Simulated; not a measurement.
# The crystal structure of Al₂InN₃

Al₂InN₃ in the orthorhombic space group Cmc2₁, with a = 9.759 Å, b = 5.612 Å and c = 5.199 Å. The picture shows the structure after relaxing cell and atoms with r²SCAN.

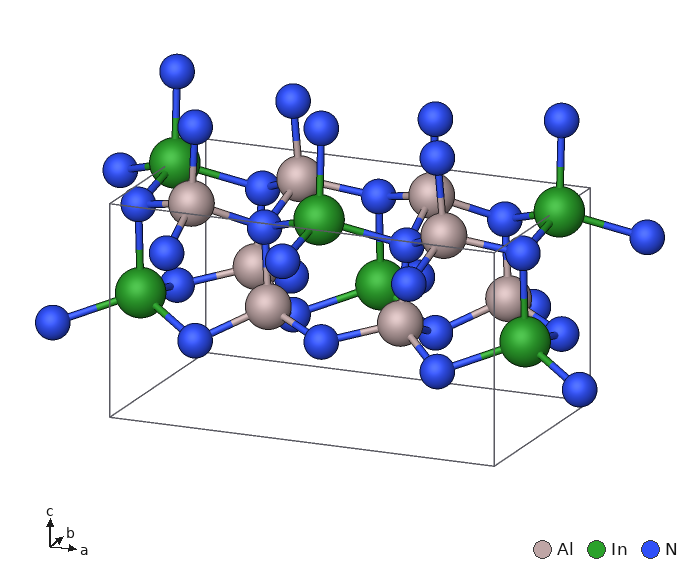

Thin lines mark the conventional cell. Atoms beyond the cell are drawn where they complete the neighbours of those inside.

Around each Al lie four N, at the corners of a tetrahedron, 1.89–1.90 Å away. Around each In lie four N, at the corners of a tetrahedron, 2.16–2.19 Å away. The AlN₄ tetrahedra share corners with one another. The InN₄ tetrahedra share corners with one another. Taken together, the bonds run through the whole crystal in three dimensions.

The conventional cell holds 4 formula units in 284.8 Å³, which makes a density of 4.92 g/cm³. The structure is taken as given: this run doesn't tell whether it is the form that the compound takes at room conditions.

Run time: 61 s on 4 threads of Arm Neoverse N1, shared host (cell relaxation, r2SCAN, Al2InN3, 12 atoms, k-mesh 6×6×5, cutoff 500 eV).
